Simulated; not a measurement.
**BaMn2P2: parallel and opposed starts**

Wanted: the moments of BaMn2P2 and the energy of each order that was tried.

Method: PBEsol; plane-wave spin-polarised DFT, collinear, default PAW files, self-consistent single point.

**Measured values to reproduce.**

For BaMn2P2, ThCr2Si2-type tetragonal (polycrystalline, earlier work), “BaMn2P2: Highest magnetic ordering temperature 122-pnictide compound” (2024, arxiv:2402.06432) quotes earlier work: moment (ordered moment per Mn, G-type AFM) 4.2 ± 0.1 μB [Quoted from earlier neutron work on a polycrystalline sample; measurement temperature not …].

### Step 1. The starting structure

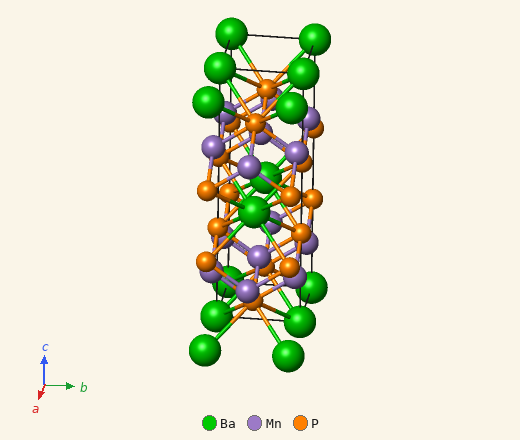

Start, viewed slightly off an axis; barium green, manganese light purple, phosphorus orange. 2×1×1 cells are drawn. This picture shows the conventional cell, with its axes. Some periodic images of atoms are drawn too.

### Step 2. Start 1: ferro ++

The first start has every moment pointing the same way.

input.yaml reads:

```yaml
crystal:
  lattice:
    - [-2.0185, 2.0185, 6.5305]
    - [2.0185, -2.0185, 6.5305]
    - [2.0185, 2.0185, -6.5305]
  atoms:
    - { symbol: Ba, position: [0.0, 0.0, 0.0] }
    - { symbol: Mn, position: [0.75, 0.25, 0.5], spin: 3.5 }
    - { symbol: Mn, position: [0.25, 0.75, 0.5], spin: 3.5 }
    - { symbol: P, position: [0.357, 0.357, 0.0] }
    - { symbol: P, position: [0.643, 0.643, 0.0] }
magnetization:
  spin_polarized: true
kpoints:
  mp_grid: { grid: [16, 16, 16] }
hamiltonian:
  xc: pbesol
scf:
  occupations: { method: fermi_dirac, width: 0.05 }
  lower_state_search: "off"
checkpoint:
  write: ground.run
  compress: false
  write_wavefunctions: false
  write_every: 100000
```

Run with:

```sh
$ dft run input.yaml --threads 8 --pin off --max-ram 15360MiB --backend cpu --events-out ev --progress --plain --runs-dir out
```

Numbers of over 12 decimals in the logs are rounded to 6 here.

The program printed:

```text
basis.fft_grid_basis auto: the FFT boxes are laid along the combinations [[1, 0, 1], [0, 1, 1], [0, 0, 1]] of the cell's own vectors, 4.037, 4.037 and 7.127 Å long. The dense box has 27×27×48 points. Along the cell's own vectors, as sized, it would have 48×48×48, 3.16 times as many. Of the 16 symmetry operations that the crystal satisfies within crystal.symmetry.tolerance (time reversal apart; of a slab, those that k [...]
Engine: dft, aarch64-unknown-linux-gnu
Pseudopotentials: kind: paw
Pseudopotential: Ba, paw, valence charge 10, recommended cutoff 420 eV (normal), Ba.paw
Pseudopotential: Mn, paw, valence charge 15, recommended cutoff 420 eV (normal), Mn.paw
Pseudopotential: P, paw, valence charge 5, recommended cutoff 420 eV (normal), P.paw
Functional definition: PBEsol
  exchange = pbesol_x
  correlation = pbesol_c
Crystal: 5 atoms, lattice volume = 106.430 Å³
Basis set: ecut = 420 eV, 2073 PW (Γ), FFT grids on a1+a3, a2+a3, a3
Bands: 35, of which v1, the nominal top of the filled ones, is band 25 counted from 1 (24 counted from 0)
Symmetry: 16 space group operations
Space group: I4/mmm (ITA 139), of the structure as read, at distance tolerance 4.7e-5 Å
Magnetic group: BNS 139.531 (UNI 1191), of the structure as read, at distance tolerance 4.7e-5 Å
k-points: 349 of 4096
Non-local potential: Ba, projectors of the file, l = 0: 3, l = 1: 2, l = 2: 2, l = 3: 2
Non-local potential: Mn, projectors of the file, l = 0: 3, l = 1: 2, l = 2: 3, l = 3: 1
Non-local potential: P, projectors of the file, l = 0: 2, l = 1: 2, l = 2: 2
PAW form: soft (Blöchl's): semilocal exchange-correlation on the pseudo side does not see the compensation charge
PAW frozen core: Ba, regenerated for the run's functional, and the local potential with it (the file was generated under x = pbe(κ = 0.804, μ = 0.219515), c = pbe(β = 0.066725))
PAW frozen core: Mn, regenerated for the run's functional, and the local potential with it (the file was generated under x = pbe(κ = 0.804, μ = 0.219515), c = pbe(β = 0.066725))
PAW frozen core: P, regenerated for the run's functional, and the local potential with it (the file was generated under x = pbe(κ = 0.804, μ = 0.219515), c = pbe(β = 0.066725))
PAW one-centre angular grid: Ba, 194 points (default); XC on 64 Gauss nodes
PAW one-centre angular grid: Mn, 590 points (default); XC on 64 Gauss nodes
PAW one-centre angular grid: P, 110 points (default); XC on 64 Gauss nodes
Initial density: superposition of atomic densities (chi_scale 0.1, normalization cell, long waves kept (reshape's long-wave potential 0.04 eV rms))
Starting moments: Σ|m| = 7 μB on 2 of 5 sites
Initial wavefunctions: pseudopotential atomic-orbital guess
Functional: x = pbesol(κ = 0.804, μ = 0.123457), c = pbesol(β = 0.046)
iter 1 solved again at ethr=3.04e-3 eV; its pass at ethr=3.10e-3 eV (dr2=1.52e0 eV) is discarded
SCF iter   1: F=—  HF=-15083.284122 eV  |F-HF|=—  |Δ(HF+E_count)|=         —  Δρ=1.98e-2 (↑1.98e-2 ↓1.42e-2)  dr2=1.68e0  dr2_m=9.85e-2  M=6.284 μB ∫|m|=6.749 μB  β_m=0.30  ethr=3.04e-3  ⟨swp⟩=1.1  Hψ=167038  notcnv=0
Mixer restart at iter 1: flushing history
preconditioner: auto → Kerker (q_TF=auto, 2.406 Å⁻¹)  [metal: Δε(μ)=0.000 eV  Ē_g=7.999 eV  σ=0.050 eV  W_gap=0.00  n_scr=32 (ndim 8)  ℏωp=20.4 eV  f_vac=0.000  D(μ)=5.40/eV (n_scr^D=50)]
spin=Collinear: Kerker preconditioning applied to the charge; magnetization (m = ρ↑ − ρ↓) channel mixes plain (no charge-response kernel on spin).
spin-set hold released at iteration 1 (the charge has settled, or the pull on large starting moments outlasts its swing): the magnetisation degrees of freedom join the quasi-Newton model from the next iteration; the mixer history was flushed
SCF iter   2: F=—  HF=-15083.159999 eV  |F-HF|=—  |Δ(HF+E_count)|=   1.24e-1  Δρ=1.35e-2 (↑1.05e-2 ↓1.35e-2)  dr2=5.83e-1  dr2_m=5.29e-2  M=6.190 μB ∫|m|=6.694 μB  β_m=0.44  ethr=3.04e-3  ⟨swp⟩=2.7  Hψ=32109  notcnv=0  defer=1
SCF iter   3: F=—  HF=-15083.103746 eV  |F-HF|=—  |Δ(HF+E_count)|=   5.63e-2  Δρ=1.20e-2 (↑1.20e-2 ↓6.83e-3)  dr2=3.73e-1  dr2_m=4.90e-2  M=6.061 μB ∫|m|=6.605 μB  β_m=0.46  ethr=1.17e-3  ⟨swp⟩=3.4  Hψ=42866  notcnv=0  defer=693
SCF iter   4: F=—  HF=-15083.065355 eV  |F-HF|=—  |Δ(HF+E_count)|=   3.84e-2  Δρ=4.70e-3 (↑4.70e-3 ↓4.62e-3)  dr2=1.68e-2  dr2_m=1.82e-2  M=5.823 μB ∫|m|=6.447 μB  β_m=0.76  ethr=7.45e-4  ⟨swp⟩=3.6  Hψ=44679  notcnv=0  defer=1311
SCF iter   5: F=—  HF=-15083.077362 eV  |F-HF|=—  |Δ(HF+E_count)|=   1.20e-2  Δρ=5.31e-3 (↑5.31e-3 ↓2.13e-3)  dr2=1.16e-2  dr2_m=1.23e-2  M=5.479 μB ∫|m|=6.137 μB  β_m=0.88  ethr=3.36e-5  ⟨swp⟩=3.0  Hψ=45631  notcnv=0  defer=1363
SCF iter   6: F=—  HF=-15083.082806 eV  |F-HF|=—  |Δ(HF+E_count)|=   5.44e-3  Δρ=2.93e-3 (↑2.93e-3 ↓2.50e-3)  dr2=4.61e-3  dr2_m=6.68e-3  M=5.264 μB ∫|m|=5.929 μB  β_m=0.22  ethr=2.33e-5  ⟨swp⟩=2.0  Hψ=38453  notcnv=0  defer=1430
SCF iter   7: F=—  HF=-15083.086523 eV  |F-HF|=—  |Δ(HF+E_count)|=   3.72e-3  Δρ=2.61e-3 (↑2.07e-3 ↓2.61e-3)  dr2=2.44e-3  dr2_m=4.98e-3  M=5.097 μB ∫|m|=5.766 μB  β_m=0.17  ethr=9.21e-6  ⟨swp⟩=2.3  Hψ=40646  notcnv=0  defer=1424
SCF iter   8: F=—  HF=-15083.093734 eV  |F-HF|=—  |Δ(HF+E_count)|=   7.21e-3  Δρ=2.74e-3 (↑2.64e-3 ↓2.74e-3)  dr2=4.53e-3  dr2_m=5.26e-3  M=4.790 μB ∫|m|=5.468 μB  β_m=0.94  ethr=4.87e-6  ⟨swp⟩=2.7  Hψ=46713  notcnv=0  defer=1414
SCF iter   9: F=—  HF=-15083.098481 eV  |F-HF|=—  |Δ(HF+E_count)|=   4.75e-3  Δρ=3.58e-3 (↑3.58e-3 ↓1.55e-3)  dr2=9.36e-3  dr2_m=4.46e-3  M=4.577 μB ∫|m|=5.257 μB  β_m=0.97  ethr=4.87e-6  ⟨swp⟩=2.4  Hψ=46062  notcnv=0  defer=1357
SCF iter  10: F=—  HF=-15083.100654 eV  |F-HF|=—  |Δ(HF+E_count)|=   2.17e-3  Δρ=1.04e-3 (↑1.04e-3 ↓6.54e-4)  dr2=2.53e-3  dr2_m=1.89e-4  M=4.351 μB ∫|m|=5.026 μB  β_m=0.98  ethr=4.87e-6  ⟨swp⟩=2.2  Hψ=45078  notcnv=0  defer=1352
SCF iter  11: F=—  HF=-15083.099735 eV  |F-HF|=—  |Δ(HF+E_count)|=   9.19e-4  Δρ=1.51e-3 (↑1.51e-3 ↓6.15e-4)  dr2=8.98e-4  dr2_m=1.05e-3  M=4.453 μB ∫|m|=5.124 μB  β_m=0.88  ethr=4.87e-6  ⟨swp⟩=2.3  Hψ=39032  notcnv=0  defer=1293
SCF iter  12: F=—  HF=-15083.100401 eV  |F-HF|=—  |Δ(HF+E_count)|=   6.66e-4  Δρ=6.27e-4 (↑6.27e-4 ↓1.67e-4)  dr2=2.48e-4  dr2_m=1.42e-4  M=4.305 μB ∫|m|=4.973 μB  β_m=0.94  ethr=1.80e-6  ⟨swp⟩=2.5  Hψ=44586  notcnv=0  defer=1293
SCF iter  13: F=—  HF=-15083.100476 eV  |F-HF|=—  |Δ(HF+E_count)|=   7.48e-5  Δρ=2.90e-4 (↑2.90e-4 ↓8.55e-5)  dr2=4.97e-5  dr2_m=3.20e-5  M=4.324 μB ∫|m|=4.992 μB  β_m=0.96  ethr=4.97e-7  ⟨swp⟩=2.0  Hψ=33039  notcnv=0  defer=1286
SCF iter  14: F=—  HF=-15083.100481 eV  |F-HF|=—  |Δ(HF+E_count)|=   5.57e-6  Δρ=4.69e-5 (↑4.69e-5 ↓3.80e-5)  dr2=4.31e-7  dr2_m=1.59e-6  M=4.336 μB ∫|m|=5.004 μB  β_m=0.97  ethr=9.94e-8  ⟨swp⟩=2.3  Hψ=40098  notcnv=0  defer=1289
SCF iter  15: F=—  HF=-15083.100482 eV  |F-HF|=—  |Δ(HF+E_count)|=   4.99e-7  Δρ=3.46e-5 (↑3.46e-5 ↓2.78e-5)  dr2=1.34e-7  dr2_m=8.64e-7  M=4.343 μB ∫|m|=5.011 μB  β_m=0.98  ethr=8.62e-10  ⟨swp⟩=3.1  Hψ=52400  notcnv=0  defer=1289
iter 16 did not close the SCF: its close was put off for a magnetic moment that had not settled (scf_convergence_deferred on its scf_iter line)
SCF iter  16: F=-15083.100482 eV  HF=-15083.100482 eV  |F-HF|=2.04e-8  |Δ(HF+E_count)|=   6.14e-7  Δρ=8.69e-6 (↑6.32e-6 ↓8.69e-6)  dr2=4.18e-8  dr2_m=4.75e-8  M=4.341 μB ∫|m|=5.009 μB  β_m=0.99  ethr=2.00e-10  ⟨swp⟩=12.3  Hψ=118776  notcnv=0
SCF iter  17: F=-15083.100482 eV  HF=-15083.100482 eV  |F-HF|=8.07e-9  |Δ(HF+E_count)|=   3.73e-8  Δρ=2.63e-6 (↑1.21e-6 ↓2.63e-6)  dr2=9.07e-9  dr2_m=2.52e-9  M=4.340 μB ∫|m|=5.008 μB  ethr=8.35e-11  ⟨swp⟩=1.8  Hψ=65833  notcnv=0
SCF 1 converged in 17 iterations: F = -15083.100482 eV  dr2 = 9.07e-9
  greatest PAW one-centre occupation: 1.001 electrons in one spin orbital (limit 2), on the Mn atom at site 2 (counted from 0), in its partial waves of l = 1
SCF converged after 17 iterations
Magnetization: 4.3400 μB (27.1700 up, 22.8300 down)
Absolute magnetization: 5.0095 μB (∫|ρ↑−ρ↓|, with the PAW one-centre terms)
Spin contamination: 0.2159 ħ² per cell (⟨S²⟩ above its minimum at these occupations)
Per-site moments (μB) at R_I (Å): [(-0.010371, 1.407168), (2.167851, 1.012721), (2.167851, 1.012721), (-0.101595, 1.012721), (-0.101595, 1.012721)]
Free energy (F): -15083.100482 eV
Harris-Foulkes:  -15083.100482 eV  (|F-HF|=8.07e-9)
Internal energy: -15083.062420 eV  (E = F + TS)
E sigma→0 (E₀):  -15083.081451 eV
Entropy (-TS):   -0.038063 eV (-7.613 meV/atom)
Fermi energy:    10.120239 eV
--- Per-component energies (eV) ---
  E_band       = -611.855791
  E_kinetic    = 912.591227
  E_local      = -6456.440261  (includes V_loc(G=0)·N_el)
  E_nonlocal   = 613.443771
  E_hartree    = 2756.613916
  E_xc         = -512.043366
  E_vxc        = -543.846712  (∫ρ·V_xc dr)
  E_paw        = -8791.011383  (= ΣΔE_a)
  E_vpaw       = -650.822882  (= ΣTr[D̂ρ^β])
  E_aug_tail   = -0.000015  (compensation charges beyond the density's cutoff)
  E_ewald      = -3606.799236
  E_core_change = 0.582926  (= ΣΔE_core)
  E_smearing   = -0.038063  (= −TS)
  E_closure    = 0.000000  (closes the sum)
  Σ components = -15083.100482   (vs F -15083.100482, Δ=0.00e0)
```

It took 39 s on 8 threads of Arm Neoverse V2, shared host; peak memory 1.8 GiB.

In the SCF lines HF is the Harris–Foulkes energy and dr2 the Hartree energy of the density residual, in eV; the loop may stop once dr2 is under the threshold and the program's other checks hold. Hψ counts applications of the Hamiltonian.

Site moment by atom:

```csv
atom,site moment (μB)
Ba1,-0.01
Mn2,2.17
Mn3,2.17
P4,-0.10
P5,-0.10
```

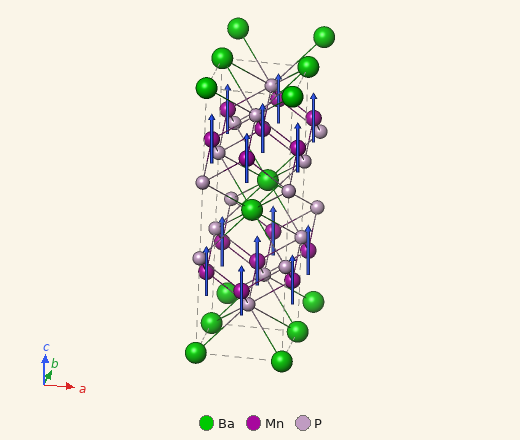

Site moment as arrows, the longest 2.17 μB. Up and down stand for the sign. Arrows give size and sign along the axis of quantisation, drawn up and down the page. 1×2×1 conventional cells are drawn. Some periodic images of atoms are drawn too.

The run ends ferromagnetic, with moments up to 2.17 μB.

### Step 3. Order 2, typed as antiferro +−

Now an order with opposed moments, at the same cutoff and smearing.

input.yaml: that of step 2 with these lines changed.

```diff
@@ -8,3 +8,3 @@
     - { symbol: Mn, position: [0.75, 0.25, 0.5], spin: 3.5 }
-    - { symbol: Mn, position: [0.25, 0.75, 0.5], spin: 3.5 }
+    - { symbol: Mn, position: [0.25, 0.75, 0.5], spin: -3.5 }
     - { symbol: P, position: [0.357, 0.357, 0.0] }
@@ -25 +25,6 @@
   write_every: 100000
+output:
+  write_density: true
+  write_potential: true
+  elf: true
+  volumetric_format: npy
```

The program printed:

```text
[...]
Crystal: 5 atoms, lattice volume = 106.430 Å³
Basis set: ecut = 420 eV, 2073 PW (Γ), FFT grids on a1−a2, a2, a1+a3
Bands: 35, of which v1, the nominal top of the filled ones, is band 25 counted from 1 (24 counted from 0)
Symmetry: 8 space group operations
[...]
k-points: 349 of 4096 (time reversal used)
[...]
Starting moments: Σ|m| = 7 μB on 2 of 5 sites
Starting magnetic order: antiferromagnet; an inversion exchanges its spin sublattices: spin-degenerate at every k-point
[...]
SCF iter  12: F=-15083.765221 eV  HF=-15083.765222 eV  |F-HF|=5.85e-9  |Δ(HF+E_count)|=   1.18e-8  Δρ=1.19e-6 (↑9.02e-7 ↓1.19e-6)  dr2=8.20e-9  dr2_m=1.19e-10  M=0.000 μB ∫|m|=7.414 μB  ethr=2.00e-10  ⟨swp⟩=11.5  Hψ=104943  notcnv=0
SCF 1 converged in 12 iterations: F = -15083.765221 eV  dr2 = 8.20e-9
[...]
SCF converged after 12 iterations
Magnetization: 0.0000 μB (25.0000 up, 25.0000 down)
Absolute magnetization: 7.4144 μB (∫|ρ↑−ρ↓|, with the PAW one-centre terms)
[...]
Per-site moments (μB) at R_I (Å): [(-6.914020808204427e-8, 1.407168), (3.249028, 1.012721), (-3.249028, 1.012721), (-6.090100597400158e-7, 1.012721), (-6.090100597097255e-7, 1.012721)]
Free energy (F): -15083.765221 eV
[...]
Internal energy: -15083.761891 eV  (E = F + TS)
E sigma→0 (E₀):  -15083.763556 eV
Entropy (-TS):   -0.003331 eV (-0.666 meV/atom)
Fermi energy:    10.286892 eV
[...]
--- Band table (eV; the first three rows and the last of 698) ---
  k-point 0 ↑: bands = [... 21 lower, 8.0598, 10.0980, 10.0980, 10.2423, 10.5669, 10.6567, 11.6086, 12.1992, ... 6 higher]
  k-point 1 ↑: bands = [... 21 lower, 8.1076, 9.8859, 9.9548, 10.2348, 10.6237, 10.7932, 11.5994, 12.2534, ... 6 higher]
  k-point 2 ↑: bands = [... 21 lower, 8.1566, 9.5363, 9.6888, 10.1391, 10.6708, 11.0109, 11.5909, 12.0537, ... 6 higher]
  k-point 348 ↓: bands = [... 21 lower, 8.5028, 8.9904, 10.1589, 10.1589, 10.4573, 10.5387, 11.6117, 11.8730, ... 6 higher]
```

Elapsed: 64 s, on 8 threads; peak memory 2 GiB.

Site moment by atom:

```csv
atom,site moment (μB)
Ba1,0.00
Mn2,3.25
Mn3,-3.25
P4,0.00
P5,0.00
```

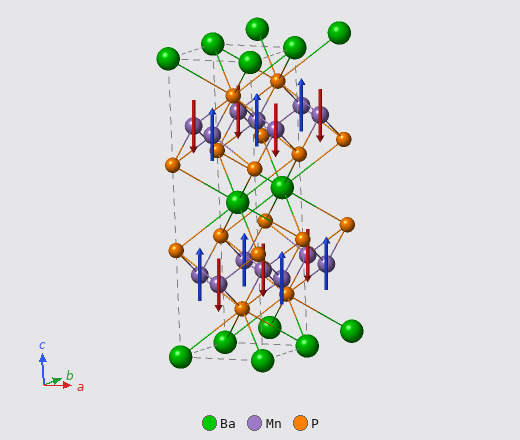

Site moment as arrows, the longest 3.25 μB. Up and down stand for the sign. Arrows give size and sign along the axis of quantisation, drawn up and down the page. The two directions have two colours. 1×2×1 conventional cells are drawn. Some periodic images of atoms are drawn too.

The run ends antiferromagnetic, with moments up to 3.25 μB, 133 meV an atom below the first run in free energy.

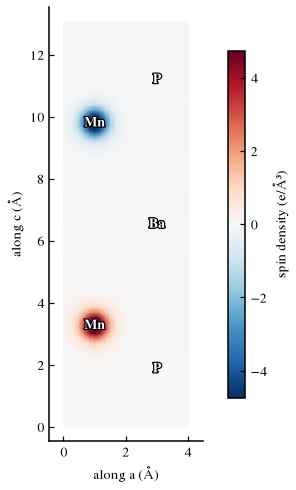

Spin density in the ac plane of the conventional cell at fractional y = 0.000, with atoms of Ba and Mn and P within 0.2 Å of it. The map starts off the cell's origin, so that atoms lie inside it.

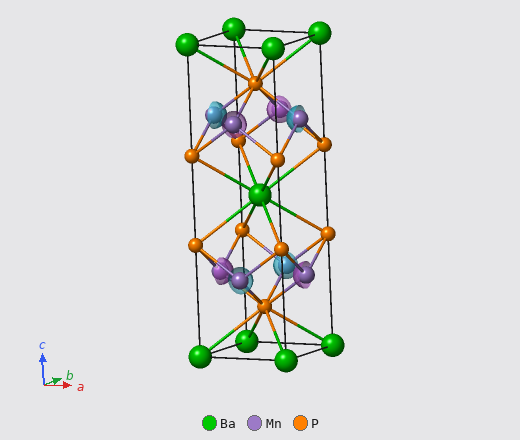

Surfaces of spin density = ±1.2 e/Å³, which hold about 50 % of the integral of its size. The two colours are the two signs.

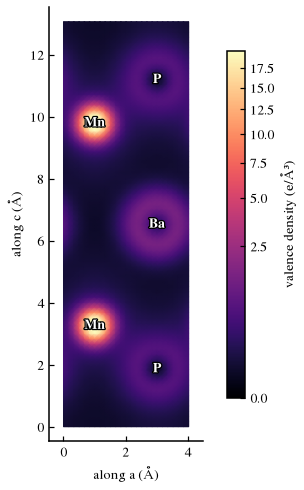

Valence density in the ac plane of the conventional cell at fractional y = 0.000, with atoms of Ba and Mn and P within 0.2 Å of it. It is the smooth field of the valence electrons, not physical close to the nuclei. The map starts off the cell's origin, so that atoms lie inside it. The colour scale is stretched toward low values.

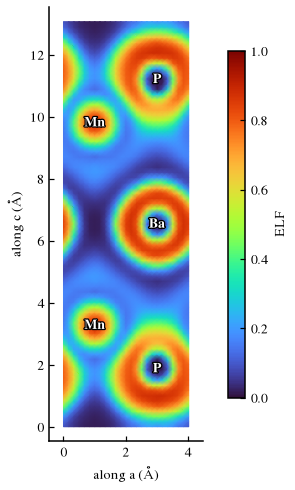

ELF in the ac plane of the conventional cell at fractional y = 0.000, with atoms of Ba and Mn and P within 0.2 Å of it. It is the smooth field of the valence electrons, not physical close to the nuclei. The map starts off the cell's origin, so that atoms lie inside it.

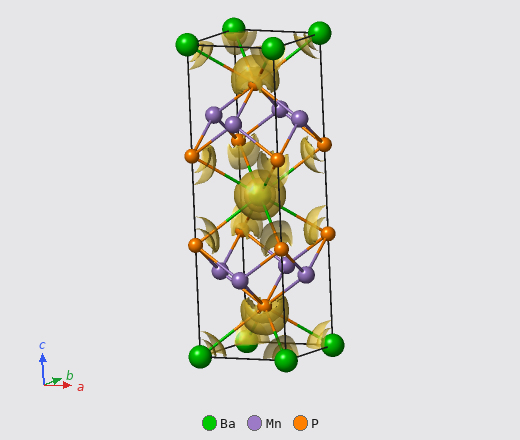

Surface of ELF = 0.8.

(Continued in part 2 of 2.)

[Logs and program files are shortened in this print: banners, set-up blocks, solver, clock and traceback lines can be left out without a mark of their own.]

[Logs are printed without paths, hosts, clocks, repeated set-up lines and the standing remarks that a program may print on its own settings, such as how far it seeks lower states.]

[Hosts, paths, dates, database ids (printed as entryN), source tags and the programs' standing remarks are cut or masked in the printed files.]

[Where a cell is said to come from a database of computed structures, the database is the Materials Project.]
